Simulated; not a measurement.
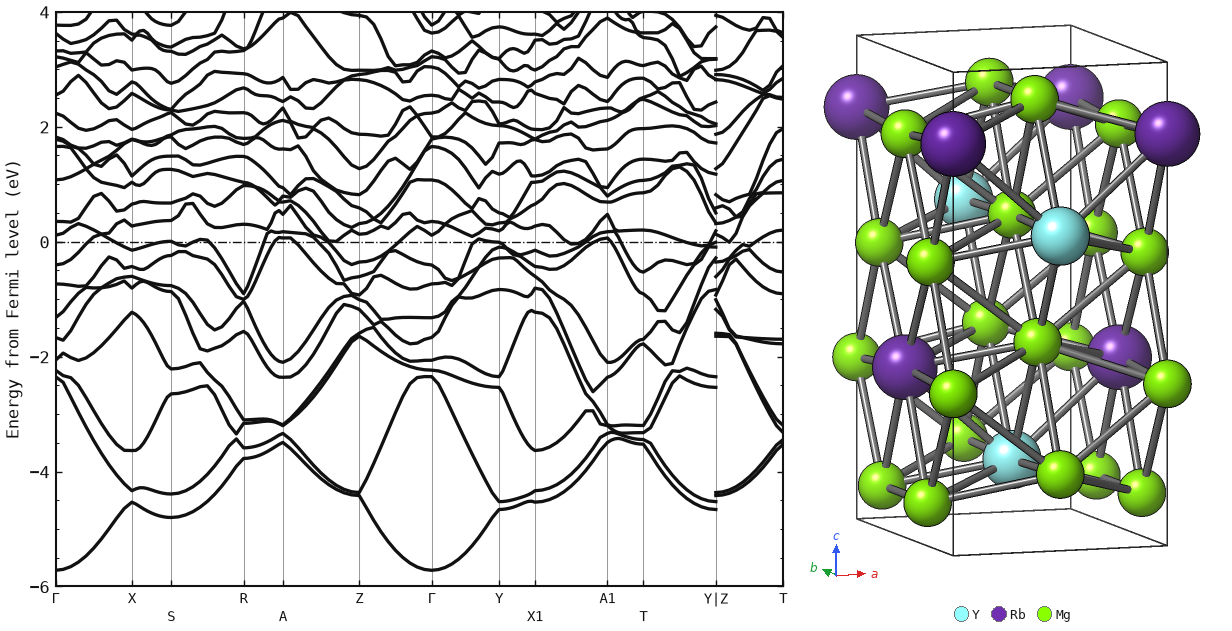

Band structure, beside the structure. Energies are counted from the Fermi level.

Calculation on RbMg₆Y, space group Amm2, 8 atoms in the primitive cell, another cell of the same crystal, with 8 atoms; a = 6.86 Å, b = 6.86 Å, c = 5.47 Å, α = 90.00°, β = 90.00°, γ = 118.09°.

Level of theory: BLYP, built-in PAW, no spin polarisation, no spin-orbit coupling, 5×5×5 k mesh, 420 eV cutoff, Gaussian smearing of 0.05 eV.

> Does this material conduct, going by its bands?

A metal: bands cross the Fermi level along this path.

> Which levels at A1 lie nearest to the Fermi level?

At A1 the nearest levels lie 2.10 eV below and 0.06 eV above the Fermi level.

The PAW data sets were made with another functional. The cell comes from a database of computed structures, and whether it is the stable form of this composition wasn't checked. Bands are joined in order of energy, so crossings between the computed points show as kinks or gaps. In reduced coordinates of the cell that was run, X is (0.34, 0.34, 0), S is (0, 0.5, 0), R is (0, 0.5, 0.5), A is (0.34, 0.34, 0.5), Z is (0, 0, 0.5), Y is (−0.5, 0.5, 0), X1 is (−0.34, 0.66, 0), A1 is (−0.34, 0.66, 0.5) and T is (−0.5, 0.5, 0.5).

The BLYP band structure behind this (8 atoms in its input) took 43 s on 4 threads of Arm Neoverse V2, with a peak memory of 1.1 GiB. The command was `dft run input.yaml --threads 4 --pin off --max-ram 11264MiB --backend cpu --events-out ev --progress --plain --runs-dir out`. The host was shared, so the time is rough. The program was a development build.
